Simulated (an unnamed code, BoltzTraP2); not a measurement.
# Strain and the band edges of NaHF2

What does a small strain do to the gap and valleys of NaHF2? The cell was relaxed beforehand at this level; its volume lies 0.1 % over that of the starting entry.

Method: DFT PBEsol, scalar-relativistic, plane waves, PAW, in the unnamed code.

**1. The structure**

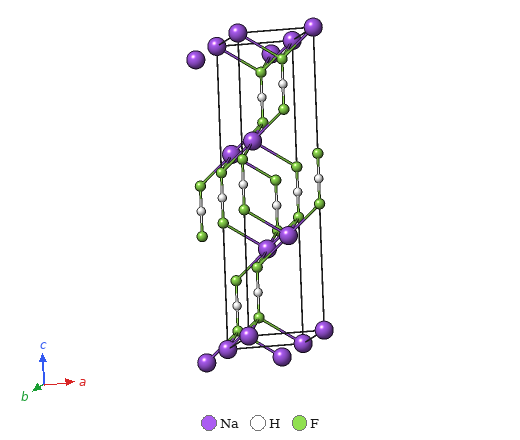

The cell as given, from a free direction (sodium purple, hydrogen white, fluorine green). 1×2×1 cells are drawn. This picture shows the conventional cell, with its axes. Bonds to atoms that aren't drawn are left out. Some periodic images of atoms are drawn too.

**2. Tight relaxation**

The runs that follow take small differences, which need a base closer to rest than an ordinary relaxation gives.

File input.yaml:

```yaml
crystal:
  lattice:
    - [1.7385101019, 1.0037291088, 4.5798708014]
    - [-1.7385101019, 1.0037291088, 4.5798708014]
    - [0.0, -2.0074587171, 4.5798706919]
  atoms:
    - { symbol: Na, position: [1.0, 0.0, 0.0] }
    - { symbol: H, position: [0.5, 0.5, 0.5] }
    - { symbol: F, position: [0.4168751171, 0.4168751171, 0.4168751171] }
    - { symbol: F, position: [0.5831248829, 0.5831248829, 0.5831248829] }
kpoints:
  mp_grid: { grid: [9, 9, 9] }
hamiltonian:
  xc: pbesol
scf:
  occupations: { method: fixed }
output:
  forces: true
  stress: true
  eigenvalues: true
relax:
  adjacent_minimum: "off"
  f_tol: 0.001
  max_steps: 60
  cell: { stress_tol: 0.01 }
```

Run with:

```bash
> dft run input.yaml --threads 2 --pin off --max-ram 5120MiB --backend cpu --events-out ev --progress --plain --runs-dir out
```

Numbers of over 12 decimals in the logs are rounded to 6 here.

The log of the run:

```text
[...]
cell:  # Å, volume = 47.9626 Å³
    - [1.739325, 1.004200, 4.576678]
    - [-1.739325, 1.004200, 4.576678]
    - [0, -2.008400, 4.576678]
  atoms:
    - { symbol: Na, position: [1.000000, 0.0, 5.551115123125783e-17] }
    - { symbol: H, position: [0.500000, 0.500000, 0.500000] }
    - { symbol: F, position: [0.416821, 0.416821, 0.416821] }
    - { symbol: F, position: [0.583179, 0.583179, 0.583179] }
[key lines of the parts left out:]
SCF converged after 6 iterations
Free energy (F): -3095.907041 eV
Fermi energy:    -1.779907 eV
P = ⅓ Tr σ = 0.0045 GPa (0.045 kbar)
```

Elapsed: 11 s, on 2 threads of Arm Neoverse N1, shared host; peak memory 0.35 GiB.

The steps of the relaxation:

| step | energy less that of the first step (eV) | largest force component (eV/Å) | pressure (GPa) | volume (Å³) |
| --- | --- | --- | --- | --- |
| 1 | 0.0000 | 0.0006 | 0.00 | 47.95 |
| 2 | 0.0000 | 0.0001 | 0.00 | 47.96 |
| 3 | 0.0001 | 0.0003 | 0.00 | 47.96 |
| 4* | 0.0000 | 0.0002 | 0.00 | 47.96 |

Relaxation steps marked * repeat the geometry before them on a plane-wave basis chosen anew for their cell, so energy and pressure can jump there.

The run keeps the 12 symmetry operations that it works with, so distortions that break them were not tested.

| conventional cell, symmetrised | before | after | change |
| --- | --- | --- | --- |
| a (Å) | 3.477 | 3.479 | +0.0 % |
| b (Å) | 3.477 | 3.479 | +0.0 % |
| c (Å) | 13.740 | 13.730 | -0.1 % |
| volume (Å³/atom) | 11.99 | 11.99 | +0.0 % |

Final coordinates:

```xyz
4
Lattice="1.7393 1.0042 4.5767 -1.7393 1.0042 4.5767 0.0000 -2.0084 4.5767" Properties=species:S:1:pos:R:3 pbc="T T T"
Na    1.7393    1.0042    4.5767
H     0.0000    0.0000    6.8650
F     0.0000    0.0000    5.7230
F     0.0000    0.0000    8.0071
```

Numbers from this step:

| Property | Result |
| --- | --- |
| free energy | -3095.9070 eV |
| pressure | 0.004549 GPa |
| energy per atom | -773.9768 eV |
| volume per atom | 11.99 Å³ |
| VBM k | 0.4444, 0.4444, 0.4444 |
| CBM k | 0, 0, 0 |
| gap on the ground-state mesh | 6.907 eV |
| direct gap on the ground-state mesh | 7.065 eV |

The cell grew by 0.0 % in volume.

**3. Effective masses**

Central differences along 13 directions give the curvature at each extremum. Two step lengths are used, which the caption names.

File input.yaml:

```yaml
crystal:
  lattice:
    - [1.7393253701, 1.0041998042, 4.5766780747]
    - [-1.7393253701, 1.0041998042, 4.5766780747]
    - [0.0, -2.0084001077, 4.5766779652]
  atoms:
    - { symbol: Na, position: [1.0, 0.0, 0.0] }
    - { symbol: H, position: [0.5, 0.5, 0.5] }
    - { symbol: F, position: [0.4168208586, 0.4168208586, 0.4168208586] }
    - { symbol: F, position: [0.5831791414, 0.5831791414, 0.5831791414] }
kpoints:
  mp_grid: { grid: [9, 9, 9] }
hamiltonian:
  xc: pbesol
scf:
  occupations: { method: gaussian, width: 0.01 }
  n_extra_bands: 10
output:
  eigenvalues: true
  eigenstates:
    kpoints:
      - [0.0, 0.0, 0.0]
      - [0.002214578, -0.002214578, 0.0]
      - [0.001278587, 0.001278587, -0.002557174]
      - [0.005827208, 0.005827208, 0.005827207]
      - [0.00247004, -0.000661846, -0.001808195]
      - [0.000661846, -0.00247004, 0.001808195]
      - [0.005686401, 0.002554515, 0.004120458]
      - [-0.002554515, -0.005686401, -0.004120458]
      [... 151 more points cut here ...]
checkpoint:
  read: start.run
  write: ck
  compress: false
  write_wavefunctions: false
  write_every: 100000
```

The log of the run:

```text
Warning: checkpoint.read: basis.xc_grid differs: saved 2, current 1 (points along each axis for each point of the dense box; where the key is left out runs that use forces, runs that use the stress, dielectric runs by a finite field, finite-displacement phonons, runs of phonons.displacement_patterns under a GGA or a meta-GGA, phonons by method: dfpt, dielectric runs by the response, runs on support functions, runs on [...]
[...]
--- Band table (eV; the first three rows and the last of 85) ---
  k-point 0: bands = [... 8 lower, -2.2740, -2.0132, -2.0132, -1.9373, 5.1273, 11.4432, 12.6866, 15.6686, ... 6 higher]
  k-point 1: bands = [... 8 lower, -2.2928, -2.0964, -2.0238, -1.9070, 5.4584, 11.5328, 12.8267, 15.4679, ... 6 higher]
  k-point 2: bands = [... 8 lower, -2.3406, -2.2032, -2.0509, -1.9348, 6.3383, 11.7166, 13.2142, 14.0302, ... 6 higher]
  k-point 84: bands = [... 8 lower, -2.5672, -2.5034, -1.8368, -1.7933, 7.1173, 8.2845, 14.2976, 15.7409, ... 6 higher]
[key lines of the parts left out:]
SCF converged after 2 iterations
Free energy (F): -3095.907174 eV
Fermi energy:    1.673732 eV
```

It took 5.9 s on 2 threads; peak memory 0.33 GiB.

Numbers from this step:

- free energy: -3095.9072 eV
- gap: 6.902 eV
- least direct gap at the extrema: 7.065 eV

Principal masses from central differences at 0.008 and 0.03 1/Å; none where several bands meet, where no mass tensor could be fitted or where the gap at the point is too small for a parabola. Band extrema:

| band | point | k1 | k2 | k3 | valleys in the zone | degeneracy | E - E_VBM (eV) | direct gap there (eV) | m1 (m_e) | m2 (m_e) | m3 (m_e) | DOS mass of one valley (m_e) | conductivity mass (m_e) | non-parabolicity (1/eV) |
| --- | --- | --- | --- | --- | --- | --- | --- | --- | --- | --- | --- | --- | --- | --- |
| conduction | Γ | 0 | 0 | 0 | 1 | 1 | 6.902 | 7.065 | 0.607 | 0.627 | 0.627 | 0.621 | 0.621 | - |
| valence | T | -0.5 | -0.5 | -0.5 | 1 | 2 | 0 | 8.669 | - | - | - | - | - | - |
| valence | Γ-S_0 0.30 | 0 | 0.1037 | -0.1037 | 6 | 1 | -0.1122 | 7.802 | 0.984 | 6.5 | 20.9 | 5.11 | 2.46 | - |

The refined gap is 6.902 eV, 5 meV under the value on the ground-state mesh, which misses an extremum.

**4. Strained cell: uniform, +0.5 %**

Uniform scaling of the cell gives the volume potentials and the stiffness against it.

The cell differs from the one that the last finished run ended in (a 4.998 → 5.023 Å, b 4.998 → 5.023 Å, c 4.998 → 5.023 Å).

File input.yaml:

```yaml
crystal:
  lattice:
    - [1.7480219969, 1.0092208032, 4.5995614651]
    - [-1.7480219969, 1.0092208032, 4.5995614651]
    - [0.0, -2.0184421082, 4.599561355]
  atoms:
    - { symbol: Na, position: [1.0, 0.0, 0.0] }
    - { symbol: H, position: [0.5, 0.5, 0.5] }
    - { symbol: F, position: [0.4168208586, 0.4168208586, 0.4168208586] }
    - { symbol: F, position: [0.5831791414, 0.5831791414, 0.5831791414] }
kpoints:
  mp_grid: { grid: [6, 6, 6] }
hamiltonian:
  xc: pbesol
scf:
  occupations: { method: gaussian, width: 0.01 }
  n_extra_bands: 8
output:
  forces: true
  stress: true
  eigenvalues: true
  eigenstates: { kpoints: [[0.0, 0.0, 0.0], [0.5, 0.5, 0.5]] }
  write_potential: true
  volumetric_format: npy
relax:
  adjacent_minimum: "off"
  f_tol: 0.002
  max_steps: 30
```

The log of the run:

```text
[...]
--- Relaxed structure (4 steps of the walk, 4 accepted, 0 SCFs on fresh bases) ---
  F+E_penalty+E_count = -3095.90576540 eV   max|allowed force component| = 3.356e-4 eV/Å
  atoms:
    - { symbol: Na, position: [1.0, 0.0, 0.0] }
    - { symbol: H, position: [0.500000, 0.500000, 0.5] }
    - { symbol: F, position: [0.417116, 0.417116, 0.417116] }
    - { symbol: F, position: [0.582884, 0.582884, 0.582884] }
[key lines of the parts left out:]
SCF converged after 2 iterations
Free energy (F): -3095.905765 eV
Fermi energy:    1.565158 eV
P = ⅓ Tr σ = -0.5157 GPa (-5.157 kbar)
```

Wall time 5.1 s (2 threads); peak memory 0.3 GiB; 9.7 s of CPU time.

No atom moved by 0.005 Å in the relaxation.

From the run's Fermi level; bands 1 to 12 are filled. Levels at the listed points:

| k1 | k2 | k3 | band 10 (eV) | band 11 (eV) | band 12 (eV) | band 13 (eV) | band 14 (eV) | band 15 (eV) |
| --- | --- | --- | --- | --- | --- | --- | --- | --- |
| 0 | 0 | 0 | -3.655 | -3.655 | -3.595 | 3.428 | 9.707 | 10.9 |
| 0.5 | 0.5 | 0.5 | -4.133 | -3.428 | -3.428 | 5.206 | 6.26 | 12.74 |

The pressure is -0.52 GPa.

**5. Strained cell: uniform, -0.5 %**

The opposite sign, so that central differences cancel the even orders.

The cell differs from the one that the last finished run ended in (a 5.023 → 4.973 Å, b 5.023 → 4.973 Å, c 5.023 → 4.973 Å).

Changes to input.yaml since step 4:

```diff
@@ -2,5 +2,5 @@
   lattice:
-    - [1.7480219969, 1.0092208032, 4.5995614651]
-    - [-1.7480219969, 1.0092208032, 4.5995614651]
-    - [0.0, -2.0184421082, 4.599561355]
+    - [1.7306287432, 0.9991788052, 4.5537946843]
+    - [-1.7306287432, 0.9991788052, 4.5537946843]
+    - [0.0, -1.9983581071, 4.5537945753]
   atoms:
```

The log of the run:

```text
[...]
Crystal: 4 atoms, lattice volume = 47.247 Å³
Basis set: ecut = 420 eV, 939 PW (Γ), FFT grids on a1−a2, a2, −a2+a3, exchange–correlation on 48×72×48 points (8 copies of the dense FFT grid, shifted against one another)
Bands: 20, of which v1, the nominal top of the filled ones, is band 12 counted from 1 (11 counted from 0)
Symmetry: 12 space group operations
[...]
--- Relaxed structure (4 steps of the walk, 4 accepted, 0 SCFs on fresh bases) ---
  F+E_penalty+E_count = -3095.90566781 eV   max|allowed force component| = 4.797e-4 eV/Å
  atoms:
    - { symbol: Na, position: [1.0, 0.0, 5.551115123125783e-17] }
    - { symbol: H, position: [0.500000, 0.500000, 0.5] }
    - { symbol: F, position: [0.416532, 0.416532, 0.416532] }
    - { symbol: F, position: [0.583468, 0.583468, 0.583468] }
[key lines of the parts left out:]
SCF converged after 2 iterations
Free energy (F): -3095.905668 eV
Fermi energy:    1.789904 eV
P = ⅓ Tr σ = 0.5662 GPa (5.662 kbar)
```

Run time: 5 s. Hardware: 2 threads; peak memory 0.3 GiB.

Hardly anything moved in the relaxation; the energy changed by under 0.2 meV an atom.

From the run's Fermi level; bands 1 to 12 are filled. Levels at the listed points:

| k1 | k2 | k3 | band 10 (eV) | band 11 (eV) | band 12 (eV) | band 13 (eV) | band 14 (eV) | band 15 (eV) |
| --- | --- | --- | --- | --- | --- | --- | --- | --- |
| 0 | 0 | 0 | -3.724 | -3.724 | -3.632 | 3.475 | 9.827 | 11.12 |
| 0.5 | 0.5 | 0.5 | -4.204 | -3.475 | -3.475 | 5.23 | 6.441 | 12.8 |

The pressure is 0.57 GPa.

**6. Strained cell: along x, +0.5 %**

A stretch along x gives the potentials and stresses for that axis.

Changes to input.yaml since step 5:

```diff
@@ -2,5 +2,5 @@
   lattice:
-    - [1.7306287432, 0.9991788052, 4.5537946843]
-    - [-1.7306287432, 0.9991788052, 4.5537946843]
-    - [0.0, -1.9983581071, 4.5537945753]
+    - [1.7480219969, 1.0041998042, 4.5766780747]
+    - [-1.7480219969, 1.0041998042, 4.5766780747]
+    - [0.0, -2.0084001077, 4.5766779652]
   atoms:
```

The log of the run:

```text
[...]
Crystal: 4 atoms, lattice volume = 48.202 Å³
Basis set: ecut = 420 eV, 961 PW (Γ), FFT grids on a1−a2, a2, −a2+a3, exchange–correlation on 48×72×48 points (8 copies of the dense FFT grid, shifted against one another)
Bands: 20, of which v1, the nominal top of the filled ones, is band 12 counted from 1 (11 counted from 0)
Symmetry: 4 space group operations
[...]
--- Relaxed structure (3 steps of the walk, 3 accepted, 0 SCFs on fresh bases) ---
  F+E_penalty+E_count = -3095.90672957 eV   max|allowed force component| = 1.277e-3 eV/Å
  atoms:
    - { symbol: Na, position: [1.0, 5.551115123125783e-17, 5.551115123125783e-17] }
    - { symbol: H, position: [0.500000, 0.500000, 0.5] }
    - { symbol: F, position: [0.417132, 0.417132, 0.416118] }
    - { symbol: F, position: [0.582868, 0.582868, 0.583882] }
[key lines of the parts left out:]
SCF converged after 5 iterations
Free energy (F): -3095.906730 eV
Fermi energy:    1.640642 eV
P = ⅓ Tr σ = -0.1450 GPa (-1.450 kbar)
```

Run time: 7.7 s. Hardware: 2 threads; peak memory 0.34 GiB; 15 s of CPU time.

No atom moved by 0.005 Å in the relaxation.

From the run's Fermi level; bands 1 to 12 are filled. Levels at the listed points:

| k1 | k2 | k3 | band 10 (eV) | band 11 (eV) | band 12 (eV) | band 13 (eV) | band 14 (eV) | band 15 (eV) |
| --- | --- | --- | --- | --- | --- | --- | --- | --- |
| 0 | 0 | 0 | -3.685 | -3.68 | -3.605 | 3.442 | 9.757 | 11 |
| 0.5 | 0.5 | 0.5 | -4.159 | -3.448 | -3.442 | 5.21 | 6.332 | 12.76 |

**7. Strained cell: along x, -0.5 %**

The opposite sign, so that central differences cancel the even orders.

Changes to input.yaml since step 6:

```diff
@@ -2,4 +2,4 @@
   lattice:
-    - [1.7480219969, 1.0041998042, 4.5766780747]
-    - [-1.7480219969, 1.0041998042, 4.5766780747]
+    - [1.7306287432, 1.0041998042, 4.5766780747]
+    - [-1.7306287432, 1.0041998042, 4.5766780747]
     - [0.0, -2.0084001077, 4.5766779652]
```

The log of the run:

```text
[...]
Crystal: 4 atoms, lattice volume = 47.723 Å³
Basis set: ecut = 420 eV, 945 PW (Γ), FFT grids on a1−a2, a2, −a2+a3, exchange–correlation on 48×72×48 points (8 copies of the dense FFT grid, shifted against one another)
Bands: 20, of which v1, the nominal top of the filled ones, is band 12 counted from 1 (11 counted from 0)
Symmetry: 4 space group operations
[...]
--- Relaxed structure (3 steps of the walk, 3 accepted, 0 SCFs on fresh bases) ---
  F+E_penalty+E_count = -3095.90668925 eV   max|allowed force component| = 1.325e-3 eV/Å
  atoms:
    - { symbol: Na, position: [1.0, -5.551115123125783e-17, 0.0] }
    - { symbol: H, position: [0.5, 0.5, 0.5] }
    - { symbol: F, position: [0.416494, 0.416494, 0.417559] }
    - { symbol: F, position: [0.583506, 0.583506, 0.582441] }
[key lines of the parts left out:]
SCF converged after 5 iterations
Free energy (F): -3095.906689 eV
Fermi energy:    1.715587 eV
P = ⅓ Tr σ = 0.1519 GPa (1.519 kbar)
```

It took 7.7 s on 2 threads; peak memory 0.34 GiB; 15 s of CPU time.

No atom moved by 0.005 Å in the relaxation.

From the run's Fermi level; bands 1 to 12 are filled. Levels at the listed points:

| k1 | k2 | k3 | band 10 (eV) | band 11 (eV) | band 12 (eV) | band 13 (eV) | band 14 (eV) | band 15 (eV) |
| --- | --- | --- | --- | --- | --- | --- | --- | --- |
| 0 | 0 | 0 | -3.702 | -3.697 | -3.625 | 3.457 | 9.773 | 11.01 |
| 0.5 | 0.5 | 0.5 | -4.175 | -3.464 | -3.457 | 5.222 | 6.363 | 12.78 |

[end of part 1 of 2]

[Launcher and loader lines and one remark on files are left out of these logs.]

[Logs are printed without paths, hosts, clocks, repeated set-up lines and the standing remarks that a program may print on its own settings, such as how far it seeks lower states.]

[Hosts, paths, dates, database ids (printed as entryN), source tags and the programs' standing remarks are cut or masked in the printed files.]
